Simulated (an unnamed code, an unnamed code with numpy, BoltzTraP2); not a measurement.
# What limits the mobility in BP

Aim: how strongly do carriers in BP couple to the lattice, and what mobility can be expected?

Main program and level: unnamed code; DFT LDA, scalar-relativistic, plane waves, PAW.

Experimental background.

For BP, zinc blende (synthetic BP; powder or crystal not specified, 300 K), “Boron phosphide under pressure: in situ study by Raman scattering and X-ray diffraction” (2015, arxiv:1505.05714) gives, by Raman scattering, 514.5 nm, backscattering: Raman mode (TO at Gamma (T2), ambient spectrum) 794 cm⁻¹ [very weak band; the pressure fit in the same paper quotes about 797 cm-1].

## Step 1: The structure

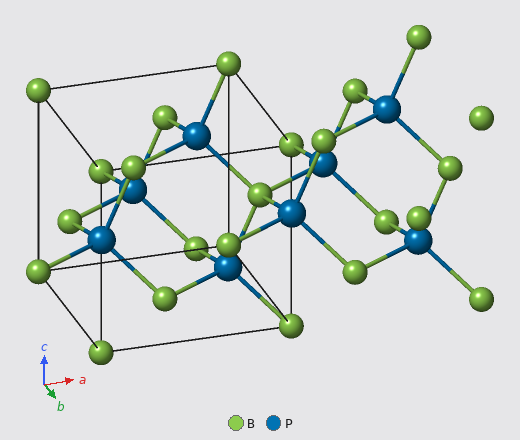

The cell as given, from a free direction (boron green, phosphorus blue). 2×1×1 cells are drawn. This picture shows the conventional cell, with its axes. Bonds to atoms that aren't drawn are left out. Some periodic images of atoms are drawn too.

## Step 2: The cell as tabulated

The cell keeps its given size, so that the results do not carry the functional's error in volume. Symmetry or small forces leave the ions in place.

The input, input.yaml:

```yaml
crystal:
  lattice:
    - [0.0, 2.269, 2.269]
    - [2.269, 0.0, 2.269]
    - [2.269, 2.269, 0.0]
  atoms:
    - { symbol: B, position: [0.0, 0.0, 0.0] }
    - { symbol: P, position: [0.75, 0.75, 0.75] }
kpoints:
  mp_grid: { grid: [10, 10, 10] }
hamiltonian:
  xc: lda
scf:
  occupations: { method: gaussian, width: 0.02 }
output:
  forces: true
  stress: true
  eigenvalues: true
  populations: true
  write_density: true
  write_potential: true
  elf: true
  volumetric_format: npy
```

Run with:

```bash
$ dft run input.yaml --threads 2 --pin off --max-ram 5120MiB --backend cpu --events-out ev --progress --plain --runs-dir out
```

Numbers of over 12 decimals in the logs are rounded to 6 here.

Output:

```text
Engine: dft, aarch64-unknown-linux-gnu
Pseudopotentials: kind: paw
Pseudopotential: B, paw, valence charge 3, recommended cutoff 420 eV (normal), B.paw
Pseudopotential: P, paw, valence charge 5, recommended cutoff 420 eV (normal), P.paw
Functional definition: SPW92
  exchange = slater_x
  correlation = pw_c
Crystal: 2 atoms, lattice volume = 23.363 Å³
Basis set: ecut = 420 eV, 459 PW (Γ)
[...]
k-point 1: bands = ["-6.1602", "7.7645", "8.7624", "8.7624", "12.8361", "12.8361", "12.8540", "16.9163"]
  k-point 2: bands = ["-5.6275", "5.4335", "8.2064", "8.2064", "13.0503", "13.5479", "13.5479", "18.0341"]
  k-point 46: bands = ["-1.2641", "1.0461", "3.5165", "3.6783", "13.5905", "14.3669", "17.2449", "17.6257"]
--- Löwdin populations: 2 sites ---
  site symbol       q [e]
     0      B      3.6820
     1      P      4.2570
  spilling = 0.007613 (of n_electrons = 8.000000)
[key lines of the parts left out:]
SCF converged after 6 iterations
Free energy (F): -876.625534 eV
Fermi energy:    9.648945 eV
P = ⅓ Tr σ = -5.2263 GPa (-52.263 kbar)
```

Wall time 1.1 s (2 threads of Arm Neoverse V1, shared host); peak memory 0.27 GiB.

Numbers from this step:

```yaml
free_energy: -876.6255 eV
pressure: -5.226 GPa
energy_per_atom: -438.3128 eV
volume_per_atom: 11.68 Å³
vbm_k: 0, 0, 0
cbm_k: 0, 0.4, 0.4
gap_on_the_ground_state_mesh: 1.187 eV
direct_gap_on_the_ground_state_mesh: 3.376 eV
```

At this level the gap is 1.19 eV on the k-mesh of the self-consistent run, which can miss the band edges.

## Step 3: Effective masses

Central differences along 13 directions give the curvature at each extremum. Two step lengths are used, which the caption names.

input.yaml, the sections that differ from step 2:

```yaml
scf:
  occupations: { method: gaussian, width: 0.01 }
  n_extra_bands: 8
output:
  eigenvalues: true
  eigenstates:
    kpoints:
      - [0.0, 0.41258618, 0.41258618]
      - [0.0, 0.415475161, 0.415475161]
      - [0.002888981, 0.41258618, 0.415475161]
      - [0.002888981, 0.415475161, 0.41258618]
      - [0.002042818, 0.414628998, 0.416671815]
      - [-0.002042818, 0.414628998, 0.41258618]
      - [0.002042818, 0.416671815, 0.414628998]
      - [-0.002042818, 0.41258618, 0.414628998]
      [... 98 more points cut here ...]
checkpoint:
  read: start.run
  write: ck
  compress: false
  write_wavefunctions: false
  write_every: 100000
# crystal, kpoints, hamiltonian: as in step 2
```

Output:

```text
[...]
Crystal: 2 atoms, lattice volume = 23.363 Å³
Basis set: ecut = 420 eV, 459 PW (Γ)
Bands: 12, of which v1, the nominal top of the filled ones, is band 4 counted from 1 (3 counted from 0)
Symmetry: 24 space group operations
[...]
k-points: 47 of 1000 (time reversal used)
[...]
Fermi energy:    9.649030 eV
[...]
--- Band table (eV; the first three rows and the last of 47) ---
  k-point 0: bands = [-6.3400, 9.0554, 9.0554, 9.0554, 12.4317, 12.4317, 12.4317, 16.4057, ... 4 higher]
  k-point 1: bands = [-6.1602, 7.7645, 8.7624, 8.7624, 12.8361, 12.8361, 12.8540, 16.9163, ... 4 higher]
  k-point 2: bands = [-5.6275, 5.4335, 8.2064, 8.2064, 13.0503, 13.5479, 13.5479, 18.0341, ... 4 higher]
  k-point 46: bands = [-1.2641, 1.0461, 3.5165, 3.6783, 13.5905, 14.3669, 17.2449, 17.6257, ... 4 higher]
[key lines of the parts left out:]
SCF converged after 3 iterations
Free energy (F): -876.625534 eV
```

The job ended after 2.1 s (2 threads; peak memory 0.26 GiB; 4 s of CPU time).

This step gave:

```yaml
gap: 1.183 eV
least_direct_gap_at_the_extrema: 3.376 eV
```

Principal masses from central differences at 0.008 and 0.03 1/Å; none where several bands meet, where no mass tensor could be fitted or where the gap at the point is too small for a parabola. Band extrema:

```csv
band,point,k1,k2,k3,valleys in the zone,degeneracy,E - E_VBM (eV),direct gap there (eV),m1 (m_e),m2 (m_e),m3 (m_e),DOS mass of one valley (m_e),conductivity mass (m_e),non-parabolicity (1/eV)
conduction,Γ-X 0.83,0,0.4126,0.4126,6,1,1.183,5.115,0.225,0.225,1.23,0.396,0.309,-
valence,Γ,0,0,0,1,3,0,3.376,-,-,-,-,-,-
```

The refined gap is 1.183 eV, 4 meV under the value on the ground-state mesh, which misses an extremum. The valence top is threefold here, which spin–orbit coupling would split.

## Step 4: Deformation potentials

Levels of different cells share no zero. Differences between bands need none; single edges are taken against the potential at the nuclei.

This step: DFT LDA, scalar-relativistic, plane waves, PAW (unnamed code with numpy post-processing).

This step gave:

- bulk modulus: 155.8 GPa
- conduction volume potential: 2.936 eV, from the electrostatic potential at the nuclei
- valence volume potential: 1.728 eV, from the electrostatic potential at the nuclei
- C11: 333.6 GPa
- C12: 66.9 GPa
- C44: 183.2 GPa
- shear deformation potential b: -3.246 eV (Bir-Pikus, valence band at Γ)
- shear deformation potential d: -4.641 eV (Bir-Pikus, valence band at Γ)
- Ξu of the Δ valleys: 12.84 eV, Herring-Vogt Xi_u of that conduction valley
- volume deformation potential of the gap: 1.208 eV, dE_gap/dlnV
- pressure coefficient of the gap: -7.8 meV/GPa

Central differences at +-0.005; hydro per unit volume strain; trig: xy = yz = xz; mean over a degenerate set; potential at the nuclei: smooth potential under a Gaussian of 0.2 Å, mean over atoms; neither reference gives absolute potentials. Deformation, by row:

```csv
strain,band,point,kx (Å⁻¹),ky (Å⁻¹),kz (Å⁻¹),"dE/d(strain), from the electrostatic potential at the nuclei (eV)",the same from the deepest semicore band (eV),lowest branch less the mean (eV),highest branch less the mean (eV)
hydro,conduction,Γ-X 0.83,1.143,0,0,2.936,-,-,-
hydro,valence,Γ,0,0,0,1.728,-,0,0
zz,conduction,Γ-X 0.83,1.143,0,0,-1.333,-,-,-
zz,conduction,Γ-X 0.83,0,0,1.143,11.5,-,-,-
zz,valence,Γ,0,0,0,1.736,-,-6.492,3.246
trig,conduction,Γ-X 0.83,1.143,0,0,0.057,-,-,-
trig,valence,Γ,0,0,0,0.001,-,-16.08,8.039
```

One per cent more volume, by uniform scaling, moves the gap of 1.18 eV by +12 meV.

## Step 5: Linear response at Γ

The response to fields and displacements at Γ gives ε∞, the Born charges and the optical modes.

This step: DFT LDA, scalar-relativistic, plane waves, PAW (unnamed code).

input.yaml, the sections that differ from step 3:

```yaml
scf:
  occupations: { method: fixed }
output:
  eigenvalues: true
phonons:
  method: dfpt
  dielectric: true
  rigid_motions: translations
# crystal, kpoints, hamiltonian: as in step 3
# checkpoint: removed
```

Output:

```text
[...]
Crystal: 2 atoms, lattice volume = 23.363 Å³
Basis set: ecut = 420 eV, 459 PW (Γ), exchange–correlation on 48×48×48 points (8 copies of the dense FFT grid, shifted against one another)
Bands: 8, of which v1, the nominal top of the filled ones, is band 4 counted from 1 (3 counted from 0)
[... 1 set-up line as in the run before ...]
k-points: 171 of 1000 (irreducible under 4 space group operations, time reversal used)
[...]
optical modes at Γ + LO–TO along q̂ = [1.0000, 0.0000, 0.0000]:
      ω (cm⁻¹)  modes    IR ((D/Å)²/amu)
[...]
optical modes at Γ + LO–TO along q̂ = [0.0000, 1.0000, 0.0000]:
      ω (cm⁻¹)  modes    IR ((D/Å)²/amu)
        794.88      2             1.6650
        800.06      1             0.8325
  optical modes at Γ + LO–TO along q̂ = [0.0000, 0.0000, 1.0000]:
      ω (cm⁻¹)  modes    IR ((D/Å)²/amu)
        794.88      2             1.6650
        800.06      1             0.8325
[key lines of the parts left out:]
SCF converged after 7 iterations
Free energy (F): -876.625534 eV
Fermi energy:    9.055412 eV
```

Wall time 14 s (2 threads); peak memory 0.43 GiB.

Numbers from this step:

* Γ frequencies: 0, 0, 0, 794.9, 794.9, 794.9 cm⁻¹ (negative: imaginary), no LO-TO term
* point group: -43m

ε∞:

```
9.20 0.00 0.00
0.00 9.20 0.00
0.00 0.00 9.20
```

ε₀ (ions relaxed, fixed cell):

```
9.32 0.00 0.00
0.00 9.32 0.00
0.00 0.00 9.32
```

Born charge (rows field, columns displacement) (e), principal values of the symmetric part by kind of site:

| atom | atoms with these values | low | middle | high | mean |
| --- | --- | --- | --- | --- | --- |
| B1 | 1 | -0.5377 | -0.5377 | -0.5377 | -0.5377 |
| P2 | 1 | 0.5377 | 0.5377 | 0.5377 | 0.5377 |

In full for P2:

```
0.5377 0.0000 0.0000
0.0000 0.5377 0.0000
0.0000 0.0000 0.5377
```

Transverse modes. Infrared lines, with heights relative to the strongest:

| position (cm⁻¹) | label | IR intensity ((D/A)^2/amu), degenerate modes summed, relative |
| --- | --- | --- |
| 795 | T2 | 100 |

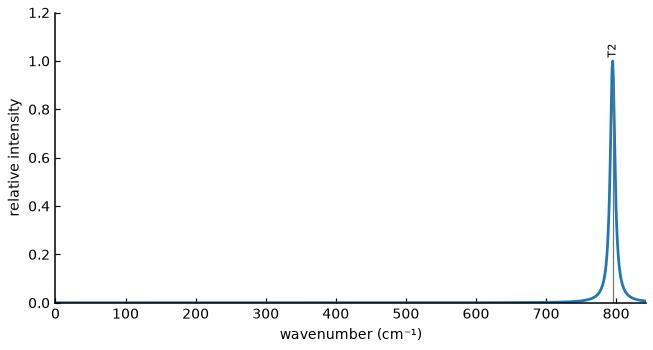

The infrared spectrum, broadened with Lorentzians of width 8 cm⁻¹; bars mark the lines.

No LO-TO term; unit eigenvectors of the mass-weighted matrix. Modes at Γ, with each element's share of the kinetic energy:

```
mode  frequency (cm⁻¹)  symmetry  B %  P %
   1               0.0        T2   26   74
   2               0.0        T2   26   74
   3               0.0        T2   26   74
   4             794.9        T2   74   26
   5             794.9        T2   74   26
   6             794.9        T2   74   26
```

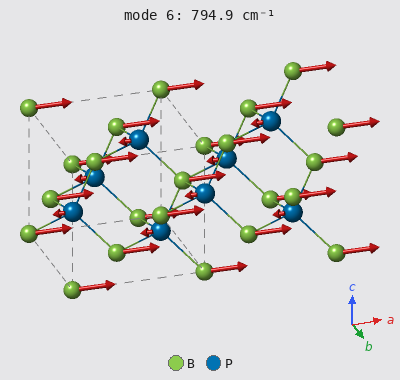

Displacement patterns of mode 6 at Γ; arrows are exaggerated. Bonds to atoms that aren't drawn are left out. 2×1×1 conventional cells are drawn. Some periodic images of atoms are drawn too.

The ions add only 0.12 to the dielectric constant, as the Born charges are small.

## Step 6: Models fed with these numbers

The masses and dielectric data now enter closed formulas: Feynman's polaron for polar coupling, and, with the potentials and the stiffness, relaxation times for acoustic, polar and impurity scattering.

This step: DFT LDA, scalar-relativistic, plane waves, PAW (unnamed code with numpy post-processing).

Numbers from this step:

| Item | Value |
| --- | --- |
| electron hydrogenic level | 48.4 meV, effective-mass donor or acceptor, conductivity mass and static constant |
| electron bohr radius | 16 Å |
| hole hydrogenic level | 53.2 meV, effective-mass donor or acceptor, conductivity mass and static constant |
| hole bohr radius | 14.5 Å |
| Fröhlich estimate of the gap shift | -2.2 meV, zero-point, weak-coupling estimate |
| Wannier exciton binding | 26, 25.3 meV, with eps_inf and with eps_static |

Parabolic valleys; elastic rates added, polar scattering with in-scattering (Rode's ladder). Holes at 300 K, model:

```
n = N_ionised (cm^-3)  mobility (cm²/Vs)  |S| (uV/K)  conductivity (S/cm)  power factor (uW/cm K²)
              1.00e15              24300        1067                  3.9                     4.44
              1.00e16              12300         894                 19.7                     15.7
              1.00e17               3420         728                 54.7                       29
              1.00e18                826         562                  132                     41.8
              1.00e19                283         359                  453                     58.3
              1.00e20                162         147                 2600                     56.2
```

Isotropic Froehlich model, one effective LO mode; binding, v, w, mass and radius near 0 K, while the mobility takes v and w at 300 K. Polarons, by row:

```
 carrier  Froehlich alpha  alpha hw (meV)  Feynman binding energy (meV)     v     w  model mass v²/w² (band masses)  radius (Å)  Hellwarth mobility at 300 K (cm²/Vs)
electron           0.0103            1.03                          1.03  2.95  2.95                               1         250                                 27600
    hole           0.0117            1.16                          1.16  2.95  2.95                               1         208                                 22200
```

300 K, model. Mobility, hole, mobility against carriers:

```csv
carriers (cm^-3),"mobility, hole, mobility (cm²/Vs)"
1.0e15,24300
1.0e16,12300
1.0e17,3420
1.0e18,826
1.0e19,283
1.0e20,162
```

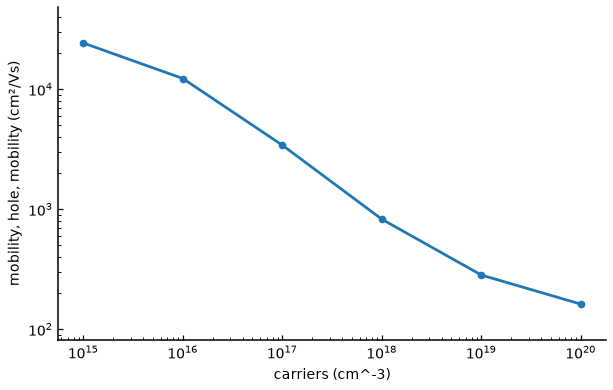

Mobility, hole, mobility, plotted against carriers.

Models at n = N_ionised = 1e16 cm^-3; no intervalley or optical deformation scattering. Table of electron mobility, Hellwarth polaron by temperature:

```
temperature (K)  electron mobility, Hellwarth polaron (cm²/Vs)
            100                                          2.2e7
            150                                          7.0e5
            200                                          1.3e5
            300                                          27600
            400                                          13000
            500                                           8410
            700                                           5110
```

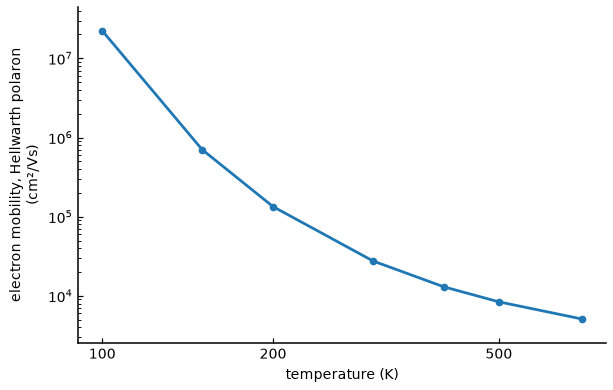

Electron mobility, Hellwarth polaron, plotted against temperature.

Models at n = N_ionised = 1e16 cm^-3; no intervalley or optical deformation scattering. The hole mobility by temperature; values in cm²/Vs:

```csv
temperature (K),Hellwarth polaron,acoustic,polar optical,impurity,total
100,1.8e7,3.2e5,1.6e8,10800,9930
150,5.6e5,1.8e5,3.7e6,17300,13600
200,1.1e5,1.2e5,5.4e5,24400,14900
300,22200,62500,74000,40100,12300
400,10500,40600,25300,57500,8600
500,6770,29000,12800,76200,6120
700,4110,17500,5740,1.2e5,3650
```

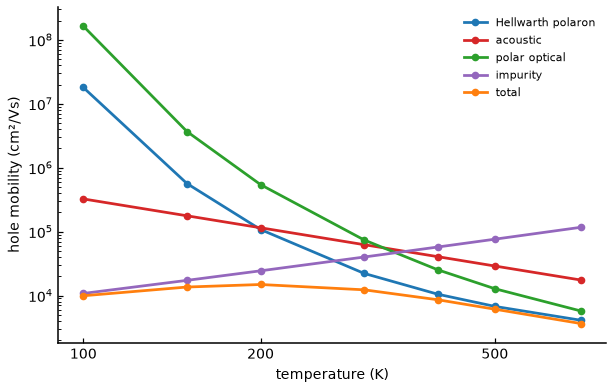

Hole mobility, plotted against temperature.

Formulas: α = (e²/4πε₀ħ)(1/ε∞ − 1/ε₀)√(m/2ħω) with the density-of-states mass of one valley; Feynman's variational v and w at temperature (Ōsaka), with Hellwarth's mobility on the conductivity mass; acoustic rate ∝ D² kT g(E)/C; Brooks–Herring impurities; elastic rates added at each energy, and the polar term solved with its in-scattering on Rode's ladder of energies E ± ħω; hydrogenic level 13.6 eV · m/ε₀² on the conductivity mass. The relaxation-time rows were computed again from the same inputs, since a first pass had left out the in-scattering and read low.

The models took:

| Quantity | Value |
| --- | --- |
| masses from | DFT LDA, scalar-relativistic, plane waves, PAW  |
| coupling from | DFT LDA, scalar-relativistic, plane waves, PAW  |
| high-frequency dielectric tensor | 9.197  |
| static dielectric tensor | 9.317  |
| LO energy | 99.19 meV, effective (Hellwarth-Biaggio B) |
| longitudinal modulus | 373.4 GPa |
| potential reference | electrostatic potential at the nuclei  |
| electron DOS mass | 0.396 m_e, one valley and band |
| electron conductivity mass | 0.309 m_e |
| electron valleys or bands | 6  |
| hole DOS mass | 0.505 m_e, one valley and band |
| hole conductivity mass | 0.34 m_e |
| hole valleys or bands | 3  |
| hole deformation potential | 1.73 eV (0.5 at least) |

## Step 7: What came out

```yaml
electron_polaron: α = 0.0103, binding 1.03 meV, Hellwarth mobility (polar modes) 27600 cm²/Vs at 300 K
hole_polaron: α = 0.0117, binding 1.16 meV, Hellwarth mobility (polar modes) 22200 cm²/Vs at 300 K
hole_mobility_model_300_k_1e17_cm_minus3: 3420 cm²/Vs
electron_hydrogenic_level: 48.4 meV, effective-mass donor or acceptor, conductivity mass and static constant
electron_bohr_radius: 16 Å
hole_hydrogenic_level: 53.2 meV, effective-mass donor or acceptor, conductivity mass and static constant
hole_bohr_radius: 14.5 Å
froehlich_estimate_of_the_gap_shift: -2.2 meV, zero-point, weak-coupling estimate
wannier_exciton_binding: 26, 25.3 meV, with eps_inf and with eps_static
```

In words: The relaxation-time mobilities include in-scattering, computed again from the inputs after a first pass without it. Both carriers couple weakly to the polar modes (α under 1), and a band picture holds. No relaxation-time mobility is given for the electron: the model takes no shear part into its acoustic potential for this edge. Two models stand side by side: the polaron model dresses the carrier and counts polar modes alone, while the relaxation-time model keeps the bare mass and adds acoustic and impurity scattering, so their mobilities need not agree. Hellwarth's formula also reads low where kT is well under the phonon energy, by about 3kT/2ħω. For holes at 300 K and 1e16 cm⁻³ the impurity scattering limits the model's mobility. These are closed-form models on parabolic, isotropic bands, good for trends. They leave out intervalley, optical deformation and piezoelectric scattering, so where polar coupling is weak the mobilities can be several times too high, for holes up to ten times. Semilocal functionals usually give gaps that are too small, and light masses that are too light along with them. The cell is held at the given size, where this functional leaves a pressure of -5.2 GPa; gaps, masses and elastic constants belong to that cell. Without spin–orbit coupling the valence top is threefold; the coupling would split off one band and change the heavy-hole masses.

Comparison with the measured values:

```
                                      quantity  measured           LDA
Raman mode, TO at Gamma (T2), ambient … (cm⁻¹)       794  795 (+0.1 %)
```

Measured values from arxiv:1505.05714 (2015).

**Verdict.** The Raman mode is off by +0.1 %: good agreement. The grades are ours: good and fair within 3 and 7 % for the Raman mode. For Raman mode the calculation has a static lattice, without zero-point motion or thermal motion (measured at up to 300 K).

[Launcher and loader lines and one remark on files are left out of these logs.]

[Logs are printed without paths, hosts, clocks, repeated set-up lines and the standing remarks that a program may print on its own settings, such as how far it seeks lower states.]

[Hosts, paths, dates, database ids (printed as entryN), source tags and the programs' standing remarks are cut or masked in the printed files.]
